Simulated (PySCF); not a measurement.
# CH2S: electronic excitations at several levels of theory

How much do the electronic excitations of CH2S (`C=S`) depend on the level of theory, and what does each level cost?

Computed with PySCF 2.14.0, with density-fitted response routines of our own, on a single molecule in the gas phase. Atoms count from 0, in the outputs and in this text.

**Measured values to compare with.**

NIST CCCBDB Release 22 (SRD 101), experimental dipoles reports, for the gas: dipole moment 1.647 D.

From Analytical gradients for NEO-TDDFT (2021), arXiv:2105.05191, experiment column, for the gas: excitation to 3A(T1) 1.8 eV; excitation to 1A 2(S1) 2.03 eV.

From Loos, Scemama, Blondel, Garniron, Caffarel, Jacquemin (2018), arXiv:1807.02045, literature column, for the gas: excitation to 1B 2(n->4s) 5.85 eV; excitation to 1A 1(pi->pi*) 6.2 eV.

The results are compared with them further down.

## 1. The starting structure

4 atoms, charge 0, multiplicity 1; geometry from: MMFF94s.

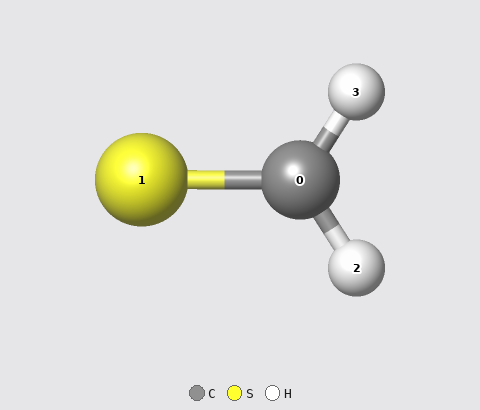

As it starts; carbon grey, sulfur yellow, hydrogen white, atoms numbered.

## 2. Geometry optimisation at PBE0-D3(BJ)/def2-SVP

What the job is given:

```
{"job": {"xc": "PBE0", "basis": "def2-SVP", "d3": "d3bj", "grid": 1, "kind": "geom"}, "charge": 0, "multiplicity": 1}
C     -0.117886     0.014415    -0.190331
S      1.496944    -0.183049    -0.568108
H     -0.712002     0.865483    -0.560979
H     -0.667056    -0.696849     0.447779
```

On the command line:

```sh
> OMP_NUM_THREADS=1 python probes_run.py task.json out
```

This one command runs all jobs of the session in turn.

The log of the run:

```text
step   0  E = -437.11323205  max force = 0.047028
step   1  E = -437.10926434  max force = 0.033712
step   2  E = -437.11438976  max force = 0.014614
step   3  E = -437.11626966  max force = 0.001778
step   4  E = -437.11631584  max force = 0.001495
step   5  E = -437.11631675  max force = 0.000844
step   6  E = -437.11632080  max force = 0.000315
optimisation converged
```

It took 2.9 s on 1 thread of Intel Xeon Platinum 8488C, shared host; peak memory 0.25 GiB.

Step by step: (the energy doesn't fall at every step)

```tsv
step	energy from step 0 (eV)	largest force component (eV/Å)
0	0.0000	2.4183
1	0.1080	1.7335
2	-0.0315	0.7515
3	-0.0827	0.0914
4	-0.0839	0.0769
5	-0.0839	0.0434
6	-0.0840	0.0162
```

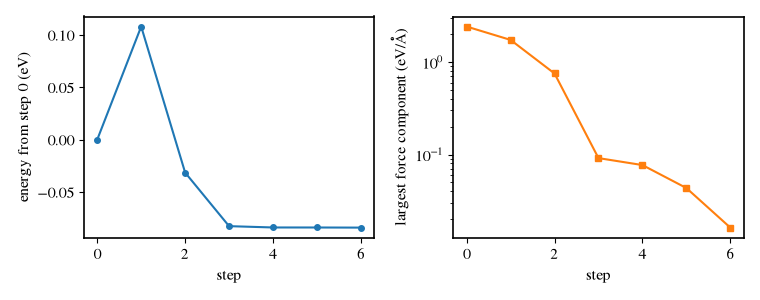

Energy and largest force along the relaxation.

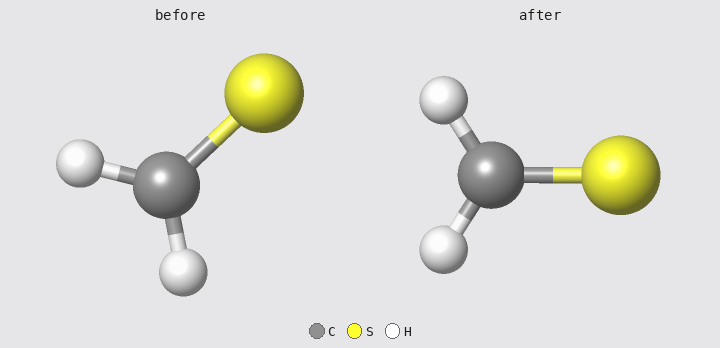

The geometry before (left) and after (right).

Close pairs (by a distance rule), those that changed most:

```tsv
bond	before (Å)	after (Å)	change (Å)
C0–S1	1.670	1.606	-0.064
C0–H2	1.102	1.102	-0.000
C0–H3	1.102	1.102	-0.000
```

The final coordinates are the input of the step that follows.

```tsv
at the end point	value
point group (found at 0.08 Å tolerance)	C2v
rotational constants (GHz, main isotopes)	290.1, 17.753, 16.730
dipole moment (D)	1.68
```

## 3. TDDFT and polarisability: PBE0/def2-SVP

What the job is given:

```
{"job": {"kind": "uv", "xc": "PBE0", "basis": "def2-SVP"}, "charge": 0, "multiplicity": 1}
C     -0.076078     0.070258    -0.239700
S      1.079616    -0.992618     0.097623
H      0.100049     0.953303    -0.874522
H     -1.103586    -0.030942     0.144959
```

Level: TDDFT PBE0/def2-SVP, vertical, gas phase, core orbitals frozen in the response.

The log of the run:

```text
coarse grid: 3952 points
cycle   1  E = -437.0607634543  dE =  6.497e-02  |g| = 1.835e-01  |ddm| = 2.024e+00
cycle   2  E = -437.0336779002  dE =  2.709e-02  |g| = 3.592e-01  |ddm| = 6.677e-01
cycle   3  E = -437.0733013597  dE = -3.962e-02  |g| = 3.665e-02  |ddm| = 3.989e-01
cycle   4  E = -437.0736560792  dE = -3.547e-04  |g| = 1.081e-02  |ddm| = 5.164e-02
cycle   5  E = -437.0736878691  dE = -3.179e-05  |g| = 7.668e-04  |ddm| = 1.093e-02
cycle   6  E = -437.0736879935  dE = -1.244e-07  |g| = 3.489e-04  |ddm| = 1.014e-03
final grid: 33704 points
cycle   7  E = -437.1147393822  dE =  4.215e-06  |g| = 7.609e-03  |ddm| = 1.609e-02
cycle   8  E = -437.1146843982  dE =  5.498e-05  |g| = 1.549e-02  |ddm| = 2.176e-02
cycle   9  E = -437.1147558836  dE = -7.149e-05  |g| = 3.979e-04  |ddm| = 1.550e-02
cycle  10  E = -437.1147559381  dE = -5.455e-08  |g| = 4.393e-05  |ddm| = 5.536e-04
cycle  11  E = -437.1147559386  dE = -4.558e-10  |g| = 1.956e-05  |ddm| = 5.844e-05
converged SCF energy = -437.1147559386

Static polarisability (au): isotropic 23.464, principal 13.394 18.436 38.563

Singlet excitations
state   eV       nm        f      main configurations
  1   2.2503    551.0   0.00000   H->L 1.00
  2   6.6922    185.3   0.17311   H-1->L 0.93
  3   6.9256    179.0   0.01189   H-2->L 0.99
  4   7.3956    167.6   0.00959   H->L+1 1.00
  5   8.4278    147.1   0.00000   H-3->L 1.00
  6   8.8409    140.2   0.22701   H->L+2 0.95
  7   9.5173    130.3   0.01655   H->L+3 0.99
  8   9.7894    126.7   0.00729   H-1->L+1 0.99
  9  10.8718    114.0   0.00000   H-1->L+2 1.00
 10  11.9186    104.0   0.00111   H-1->L+3 0.97

Triplet excitations (Tamm-Dancoff, eV): 1.6375 3.2731 5.7713 6.8078
```

Wall time 0.86 s (1 thread of Intel Xeon Platinum 8488C, shared host); peak memory 0.26 GiB.

Frontier orbitals and where they lie:

```tsv
orbital	eV	atoms
HOMO−3	-12.91	C0 54 %, H3 19 %, H2 19 %
HOMO−2	-11.11	S1 67 %, C0 26 %
HOMO−1	-9.10	S1 55 %, C0 44 %
HOMO	-6.53	S1 88 %, H2 4 %, H3 4 %
LUMO	-2.37	C0 50 %, S1 47 %
LUMO+1	2.19	H3 34 %, H2 34 %, C0 24 %
LUMO+2	3.43	H2 37 %, H3 37 %, C0 20 %
```

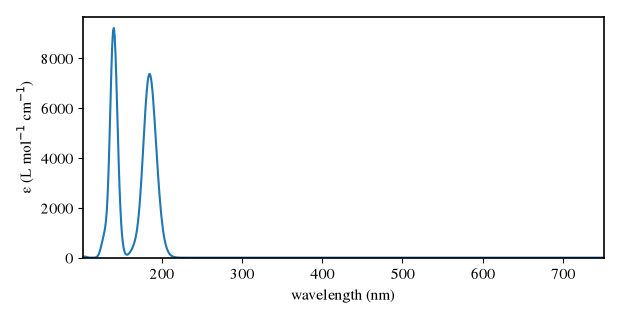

Absorption spectrum: each of the 10 states is a Gaussian band of 0.4 eV half-width at 1/e. Beyond the last state computed it falls off for lack of states.

Further results of this job:

```tsv
property	computed	measured
dipole moment (D)	1.68	1.65
polarisability (Å³)	3.48	–
HOMO–LUMO gap (eV)	4.16	–
−ε(HOMO) (eV)	6.53	–
```

Measured: gas; NIST CCCBDB Release 22 (SRD 101), experimental dipoles.

Measured excitation energies, for comparison:

```tsv
state	eV	kind
3A(T1)	1.80	0-0 transition
1A_2(S1)	2.03	0-0 transition
1B_2(n->4s)	5.85	band maximum or as reported
1A_1(pi->pi*)	6.20	band maximum or as reported
```

Sources: gas; Analytical gradients for NEO-TDDFT (2021), arXiv:2105.05191, experiment column; gas; Loos, Scemama, Blondel, Garniron, Caffarel, Jacquemin (2018), arXiv:1807.02045, literature column.

## 4. Excited states and response: PBE0/def2-TZVP

What the job is given:

```
{"job": {"kind": "uv", "xc": "PBE0", "basis": "def2-TZVP"}, "charge": 0, "multiplicity": 1}
C     -0.076078     0.070258    -0.239700
S      1.079616    -0.992618     0.097623
H      0.100049     0.953303    -0.874522
H     -1.103586    -0.030942     0.144959
```

With the program's defaults for keys left out, this is: TDDFT PBE0/def2-TZVP, vertical, gas phase, core orbitals frozen in the response.

The log of the run:

```text
coarse grid: 3952 points
cycle   1  E = -437.2856852507  dE =  7.620e-02  |g| = 1.878e-01  |ddm| = 1.512e+00
cycle   2  E = -437.2674715402  dE =  1.821e-02  |g| = 3.210e-01  |ddm| = 4.726e-01
cycle   3  E = -437.2976473928  dE = -3.018e-02  |g| = 5.469e-02  |ddm| = 2.742e-01
cycle   4  E = -437.2983231823  dE = -6.758e-04  |g| = 2.082e-02  |ddm| = 5.112e-02
cycle   5  E = -437.2984311486  dE = -1.080e-04  |g| = 1.226e-03  |ddm| = 1.480e-02
cycle   6  E = -437.2984314163  dE = -2.677e-07  |g| = 5.277e-04  |ddm| = 1.452e-03
final grid: 33704 points
cycle   7  E = -437.2971733477  dE = -3.317e-07  |g| = 9.150e-03  |ddm| = 1.991e-02
cycle   8  E = -437.2971081182  dE =  6.523e-05  |g| = 1.759e-02  |ddm| = 1.661e-02
cycle   9  E = -437.2971923773  dE = -8.426e-05  |g| = 1.157e-03  |ddm| = 1.235e-02
cycle  10  E = -437.2971927727  dE = -3.954e-07  |g| = 1.015e-04  |ddm| = 8.720e-04
cycle  11  E = -437.2971927751  dE = -2.409e-09  |g| = 3.958e-05  |ddm| = 1.093e-04
cycle  12  E = -437.2971927756  dE = -4.614e-10  |g| = 6.379e-06  |ddm| = 4.842e-05
converged SCF energy = -437.2971927756

Static polarisability (au): isotropic 29.125, principal 19.984 23.674 43.717

Singlet excitations
state   eV       nm        f      main configurations
  1   2.2393    553.7   0.00000   H->L 1.00
  2   6.4036    193.6   0.15872   H-1->L 0.93
  3   6.8298    181.5   0.00605   H-2->L 0.98
  4   6.9240    179.1   0.00434   H->L+1 0.98
  5   8.1152    152.8   0.02075   H->L+3 0.99
  6   8.3398    148.7   0.23634   H->L+2 0.96
  7   8.3552    148.4   0.00000   H-3->L 1.00
  8   9.2528    134.0   0.01267   H-1->L+1 0.99
  9   9.2707    133.7   0.09317   H->L+4 0.97
 10  10.3719    119.5   0.00000   H-1->L+2 0.99

Triplet excitations (Tamm-Dancoff, eV): 1.6545 3.2363 5.7026 6.2665
```

Run time: 1.6 s. Hardware: 1 thread of Intel Xeon Platinum 8488C, shared host; peak memory 0.32 GiB.

Key values: HOMO -6.70 eV, LUMO -2.55 eV; lowest singlet 2.24 eV.

## 5. Ultraviolet spectrum: PBE0/aug-cc-pVDZ

What the job is given:

```
{"job": {"kind": "uv", "xc": "PBE0", "basis": "aug-cc-pVDZ"}, "charge": 0, "multiplicity": 1}
C     -0.076078     0.070258    -0.239700
S      1.079616    -0.992618     0.097623
H      0.100049     0.953303    -0.874522
H     -1.103586    -0.030942     0.144959
```

Method: TDDFT PBE0/aug-cc-pVDZ, vertical, gas phase, core orbitals frozen in the response.

The log of the run:

```text
coarse grid: 3952 points
cycle   1  E = -437.2607297219  dE =  9.459e-02  |g| = 1.771e-01  |ddm| = 3.730e+00
cycle   2  E = -437.2356573452  dE =  2.507e-02  |g| = 3.458e-01  |ddm| = 8.985e-01
cycle   3  E = -437.2728166077  dE = -3.716e-02  |g| = 3.872e-02  |ddm| = 5.435e-01
cycle   4  E = -437.2732252754  dE = -4.087e-04  |g| = 1.265e-02  |ddm| = 1.002e-01
cycle   5  E = -437.2732703332  dE = -4.506e-05  |g| = 7.654e-04  |ddm| = 2.203e-02
cycle   6  E = -437.2732704865  dE = -1.532e-07  |g| = 3.822e-04  |ddm| = 1.792e-03
final grid: 33704 points
cycle   7  E = -437.2787385480  dE =  6.054e-06  |g| = 8.085e-03  |ddm| = 4.787e-02
cycle   8  E = -437.2786753740  dE =  6.317e-05  |g| = 1.661e-02  |ddm| = 3.717e-02
cycle   9  E = -437.2787572468  dE = -8.187e-05  |g| = 3.497e-04  |ddm| = 2.491e-02
cycle  10  E = -437.2787572952  dE = -4.838e-08  |g| = 5.244e-05  |ddm| = 6.413e-04
cycle  11  E = -437.2787572958  dE = -6.560e-10  |g| = 2.322e-05  |ddm| = 9.740e-05
converged SCF energy = -437.2787572958

Static polarisability (au): isotropic 33.543, principal 25.107 30.083 45.439

Singlet excitations
state   eV       nm        f      main configurations
  1   2.2614    548.3   0.00000   H->L 1.00
  2   5.6313    220.2   0.00345   H->L+1 0.98
  3   6.4137    193.3   0.06303   H->L+3 0.99
  4   6.4358    192.6   0.13531   H-1->L 0.88
  5   6.4850    191.2   0.10483   H->L+2 0.93
  6   6.8424    181.2   0.00413   H-2->L 0.98
  7   7.2393    171.3   0.00000   H->L+4 0.99
  8   7.4835    165.7   0.02365   H->L+5 0.97
  9   8.0885    153.3   0.05748   H-1->L+1 0.98
 10   8.3619    148.3   0.00000   H-3->L 0.99

Triplet excitations (Tamm-Dancoff, eV): 1.6890 3.2869 5.4497 5.7470
```

Run time: 1.4 s. Hardware: 1 thread of Intel Xeon Platinum 8488C, shared host; peak memory 0.32 GiB.

This run: HOMO -6.74 eV, LUMO -2.61 eV; lowest singlet 2.26 eV.

## 6. Excited states and response: PBE0/aug-cc-pVTZ

What the job is given:

```
{"job": {"kind": "uv", "xc": "PBE0", "basis": "aug-cc-pVTZ"}, "charge": 0, "multiplicity": 1}
C     -0.076078     0.070258    -0.239700
S      1.079616    -0.992618     0.097623
H      0.100049     0.953303    -0.874522
H     -1.103586    -0.030942     0.144959
```

With the program's defaults for keys left out, this is: TDDFT PBE0/aug-cc-pVTZ, vertical, gas phase, core orbitals frozen in the response.

The log of the run:

```text
coarse grid: 3952 points
cycle   1  E = -437.2855923733  dE =  8.010e-02  |g| = 1.834e-01  |ddm| = 3.642e+00
cycle   2  E = -437.2658368294  dE =  1.976e-02  |g| = 3.272e-01  |ddm| = 7.774e-01
cycle   3  E = -437.2976537821  dE = -3.182e-02  |g| = 4.957e-02  |ddm| = 4.560e-01
cycle   4  E = -437.2982330329  dE = -5.793e-04  |g| = 1.926e-02  |ddm| = 9.946e-02
cycle   5  E = -437.2983285393  dE = -9.551e-05  |g| = 9.056e-04  |ddm| = 2.631e-02
cycle   6  E = -437.2983287296  dE = -1.903e-07  |g| = 5.420e-04  |ddm| = 2.428e-03
final grid: 33704 points
cycle   7  E = -437.3020163144  dE = -2.997e-06  |g| = 9.095e-03  |ddm| = 1.037e-01
cycle   8  E = -437.3019448791  dE =  7.144e-05  |g| = 1.813e-02  |ddm| = 3.458e-02
cycle   9  E = -437.3020372083  dE = -9.233e-05  |g| = 8.067e-04  |ddm| = 2.403e-02
cycle  10  E = -437.3020374167  dE = -2.084e-07  |g| = 1.025e-04  |ddm| = 1.132e-03
cycle  11  E = -437.3020374192  dE = -2.490e-09  |g| = 4.166e-05  |ddm| = 1.837e-04
cycle  12  E = -437.3020374197  dE = -5.458e-10  |g| = 6.939e-06  |ddm| = 6.644e-05
converged SCF energy = -437.3020374197

Static polarisability (au): isotropic 34.511, principal 26.300 31.371 45.862

Singlet excitations
state   eV       nm        f      main configurations
  1   2.2511    550.8   0.00000   H->L 1.00
  2   5.6223    220.5   0.00447   H->L+1 0.97
  3   6.3405    195.5   0.06064   H->L+3 0.98
  4   6.3713    194.6   0.15877   H-1->L 0.92
  5   6.4406    192.5   0.06295   H->L+2 0.97
  6   6.8063    182.2   0.00298   H-2->L 0.98
  7   7.0277    176.4   0.00000   H->L+4 0.99
  8   7.2876    170.1   0.02091   H->L+5 0.95
  9   8.0242    154.5   0.01161   H->L+6 0.97
 10   8.0424    154.2   0.05582   H-1->L+1 0.97

Triplet excitations (Tamm-Dancoff, eV): 1.6762 3.2455 5.4270 5.7082
```

Wall time 3.1 s (1 thread of Intel Xeon Platinum 8488C, shared host); peak memory 0.43 GiB.

In short: HOMO -6.76 eV, LUMO -2.61 eV; lowest singlet 2.25 eV.

## 7. Excited states and response: PBE0/def2-TZVPD

What the job is given:

```
{"job": {"kind": "uv", "xc": "PBE0", "basis": "def2-TZVPD"}, "charge": 0, "multiplicity": 1}
C     -0.076078     0.070258    -0.239700
S      1.079616    -0.992618     0.097623
H      0.100049     0.953303    -0.874522
H     -1.103586    -0.030942     0.144959
```

With the program's defaults for keys left out, this is: TDDFT PBE0/def2-TZVPD, vertical, gas phase, core orbitals frozen in the response.

The log of the run:

```text
coarse grid: 3952 points
cycle   1  E = -437.2866634006  dE =  7.594e-02  |g| = 1.867e-01  |ddm| = 1.427e+00
cycle   2  E = -437.2682464319  dE =  1.842e-02  |g| = 3.206e-01  |ddm| = 4.056e-01
cycle   3  E = -437.2984982790  dE = -3.025e-02  |g| = 5.382e-02  |ddm| = 2.420e-01
cycle   4  E = -437.2991450762  dE = -6.468e-04  |g| = 2.116e-02  |ddm| = 5.304e-02
cycle   5  E = -437.2992569524  dE = -1.119e-04  |g| = 1.247e-03  |ddm| = 1.678e-02
cycle   6  E = -437.2992572341  dE = -2.817e-07  |g| = 5.185e-04  |ddm| = 1.697e-03
final grid: 33704 points
cycle   7  E = -437.2979978215  dE = -6.806e-07  |g| = 9.151e-03  |ddm| = 4.640e-02
cycle   8  E = -437.2979325034  dE =  6.532e-05  |g| = 1.760e-02  |ddm| = 1.626e-02
cycle   9  E = -437.2980168330  dE = -8.433e-05  |g| = 1.168e-03  |ddm| = 1.183e-02
cycle  10  E = -437.2980172371  dE = -4.040e-07  |g| = 1.052e-04  |ddm| = 8.747e-04
cycle  11  E = -437.2980172397  dE = -2.618e-09  |g| = 4.077e-05  |ddm| = 1.169e-04
cycle  12  E = -437.2980172402  dE = -4.931e-10  |g| = 6.694e-06  |ddm| = 4.314e-05
converged SCF energy = -437.2980172402

Static polarisability (au): isotropic 34.587, principal 26.428 31.551 45.782

Singlet excitations
state   eV       nm        f      main configurations
  1   2.2371    554.2   0.00000   H->L 1.00
  2   5.8987    210.2   0.00212   H->L+1 0.98
  3   6.3588    195.0   0.17403   H-1->L 0.93
  4   6.5000    190.7   0.05642   H->L+2 0.98
  5   6.7241    184.4   0.05677   H->L+3 0.99
  6   6.8078    182.1   0.00244   H-2->L 0.97
  7   6.9376    178.7   0.00000   H->L+4 1.00
  8   7.7910    159.1   0.05558   H->L+5 0.89
  9   8.2728    149.9   0.01058   H->L+6 0.68, H->L+8 0.22, H->L+5 0.08
 10   8.2988    149.4   0.05018   H-1->L+1 0.96

Triplet excitations (Tamm-Dancoff, eV): 1.6593 3.2363 5.5694 5.6985
```

Wall time 2.1 s (1 thread of Intel Xeon Platinum 8488C, shared host); peak memory 0.43 GiB.

This run: HOMO -6.75 eV, LUMO -2.61 eV; lowest singlet 2.24 eV.

## 8. Ultraviolet spectrum: PBE0/6-31+G*

What the job is given:

```
{"job": {"kind": "uv", "xc": "PBE0", "basis": "6-31+G*"}, "charge": 0, "multiplicity": 1}
C     -0.076078     0.070258    -0.239700
S      1.079616    -0.992618     0.097623
H      0.100049     0.953303    -0.874522
H     -1.103586    -0.030942     0.144959
```

Method: TDDFT PBE0/6-31+G*, vertical, gas phase, core orbitals frozen in the response.

The log of the run:

```text
coarse grid: 3952 points
cycle   1  E = -437.2665160097  dE =  8.882e-02  |g| = 1.799e-01  |ddm| = 1.938e+00
cycle   2  E = -437.2397943654  dE =  2.672e-02  |g| = 3.536e-01  |ddm| = 7.522e-01
cycle   3  E = -437.2793460686  dE = -3.955e-02  |g| = 3.900e-02  |ddm| = 4.321e-01
cycle   4  E = -437.2797741584  dE = -4.281e-04  |g| = 1.208e-02  |ddm| = 5.517e-02
cycle   5  E = -437.2798148226  dE = -4.066e-05  |g| = 7.829e-04  |ddm| = 1.406e-02
cycle   6  E = -437.2798149720  dE = -1.494e-07  |g| = 3.365e-04  |ddm| = 1.613e-03
final grid: 33704 points
cycle   7  E = -437.2515771669  dE =  7.526e-06  |g| = 8.243e-03  |ddm| = 1.662e-02
cycle   8  E = -437.2515095430  dE =  6.762e-05  |g| = 1.708e-02  |ddm| = 2.502e-02
cycle   9  E = -437.2515972586  dE = -8.772e-05  |g| = 3.118e-04  |ddm| = 1.816e-02
cycle  10  E = -437.2515972920  dE = -3.334e-08  |g| = 5.448e-05  |ddm| = 6.115e-04
cycle  11  E = -437.2515972925  dE = -5.640e-10  |g| = 2.717e-05  |ddm| = 6.371e-05
converged SCF energy = -437.2515972925

Static polarisability (au): isotropic 27.747, principal 16.857 23.256 43.130

Singlet excitations
state   eV       nm        f      main configurations
  1   2.2770    544.5   0.00000   H->L 1.00
  2   5.9039    210.0   0.00645   H->L+1 0.98
  3   6.5304    189.9   0.23491   H-1->L 0.93
  4   6.6782    185.7   0.08105   H->L+2 0.99
  5   6.9164    179.3   0.01186   H-2->L 0.98
  6   7.0769    175.2   0.03418   H->L+3 0.99
  7   7.3223    169.3   0.00000   H->L+4 1.00
  8   7.6505    162.1   0.04476   H->L+5 0.98
  9   8.3403    148.7   0.08769   H-1->L+1 0.99
 10   8.4351    147.0   0.00000   H-3->L 0.99

Triplet excitations (Tamm-Dancoff, eV): 1.7085 3.2602 5.6477 5.7946
```

Wall time 0.92 s (1 thread of Intel Xeon Platinum 8488C, shared host); peak memory 0.43 GiB.

Key values: HOMO -6.74 eV, LUMO -2.60 eV; lowest singlet 2.28 eV.

## 9. Side by side: electronic excitations

Excitations and ground-state properties, with basis size and wall time:

```tsv
run	lowest singlet (eV)	brightest (eV)	f	gap (eV)	α (Å³)	μ (D)	functions	time
PBE0/def2-SVP	2.25	8.84	0.227	4.16	3.48	1.68	42	0.86 s
PBE0/def2-TZVP	2.24	8.34	0.236	4.15	4.32	1.74	80	1.6 s
PBE0/aug-cc-pVDZ	2.26	6.44	0.135	4.13	4.97	1.82	68	1.4 s
PBE0/aug-cc-pVTZ	2.25	6.37	0.159	4.14	5.11	1.78	142	3.1 s
PBE0/def2-TZVPD	2.24	6.36	0.174	4.13	5.13	1.76	101	2.1 s
PBE0/6-31+G*	2.28	6.53	0.235	4.14	4.11	1.87	44	0.92 s
```

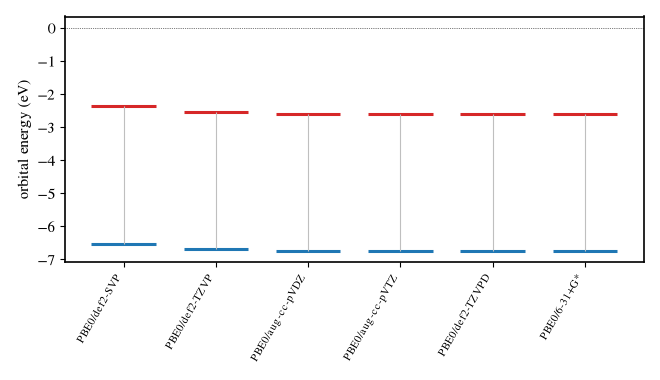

HOMO (blue) and LUMO (red) run by run.

Measured dipole: 1.65 D (gas; NIST CCCBDB Release 22 (SRD 101), experimental dipoles).

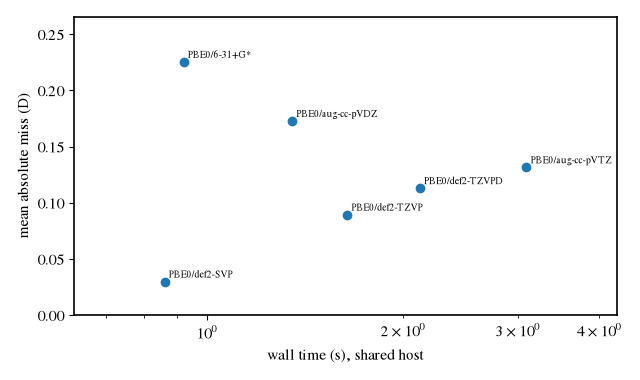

Cost against miss for the measured dipole.

## 10. What came out

| quantity | value |
| --- | --- |
| point group | C2v |
| rotational constants (main isotopes) | 290.12, 17.75, 16.73 GHz |
| lowest singlet (PBE0/def2-SVP) | 2.25 eV (551 nm), f = 0.000 |
| brightest single state of those computed | state 6, 8.84 eV, f = 0.227 |
| lowest triplet | 1.64 eV |
| range of the lowest singlet | 2.24 to 2.28 eV |

In words: Single values in the summary come from the first run of each kind that ended normally (PBE0/def2-SVP), which need not be the best level. The lowest computed singlet (2.25 eV, vertical) stands against 2.03 eV for the lowest singlet in the measured list; the two are paired by order alone, not by symmetry. The lowest computed triplet (1.64 eV, vertical) stands against 1.80 eV for the lowest triplet in the measured list; the two are paired by order alone, not by symmetry. The first singlet state (HOMO→LUMO 1.00) lies at 2.25 eV and is dark; of the 10 states computed, the strongest absorption comes from state 6 at 8.84 eV. The lowest triplet lies 0.61 eV below the lowest singlet (triplets in Tamm-Dancoff, singlets in full TDDFT). States above −ε(HOMO) lie where TDDFT describes them poorly and they hang on the basis; the brightest is among them. The basis of PBE0/def2-SVP has no diffuse functions, so Rydberg states are missing and the high states are unreliable. The dipole moment, 1.68 D, compares with 1.65 D measured. The lowest singlet runs from 2.24 eV (PBE0/def2-TZVPD) to 2.28 eV (PBE0/6-31+G*), while the orbital gap spans 4.13 to 4.16 eV. The lowest state need not be the same one in every run. The runs solved for a few states only, so the brightest column depends on that window. For the measured dipole, PBE0/def2-SVP misses least (0.03 D, 0.86 s) and PBE0/6-31+G* most (0.23 D, 0.92 s). One molecule ranks no method: errors cancel, and vibration and temperature are missing from all runs.
